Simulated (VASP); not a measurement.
# Band structure of CdSe, by element

Cadmoselite (CdSe) (space group P6₃mc, No. 186), with a = 4.299 Å and c = 7.015 Å. An r²SCAN calculation by VASP (a plane-wave cutoff of 350 eV and 6 × 6 × 4 k-points). The size of the dots shows how much of each state lies on each element, as shares of the weight projected on atoms.

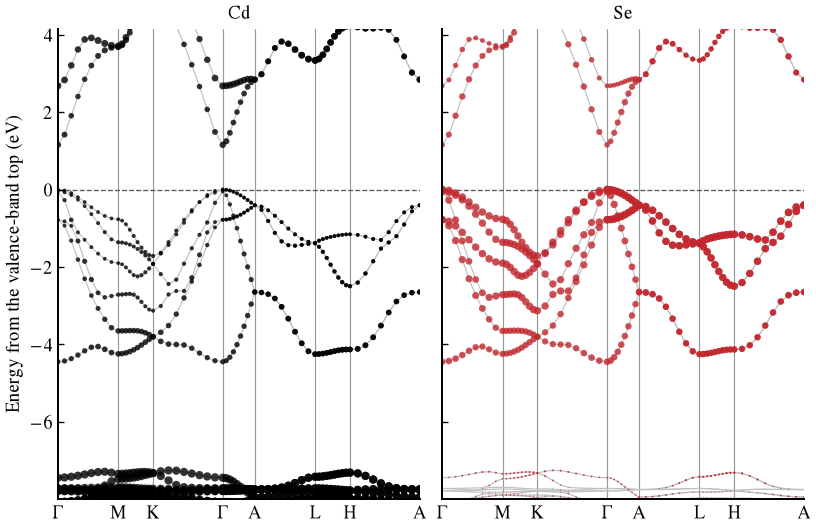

At the valence-band top, at Γ, 81 % of the weight lies on Se and 19 % on Cd. At the conduction-band bottom, at Γ, 57 % of the weight lies on Cd and 43 % on Se. Both band edges lie at Γ on this path. The gap is 1.15 eV and direct on this path, to within 0.01 eV. The run leaves out spin–orbit coupling, which splits some of these bands by up to a few tenths of an eV.

Cost of the run (VASP, SCF and bands, r2SCAN, CdSe, 4 atoms, k-mesh 6×6×4, cutoff 350 eV): 62 s of wall time on 8 MPI ranks of Intel Xeon Platinum 8259CL at 2.50GHz (Skylake/Cascade Lake), shared host.
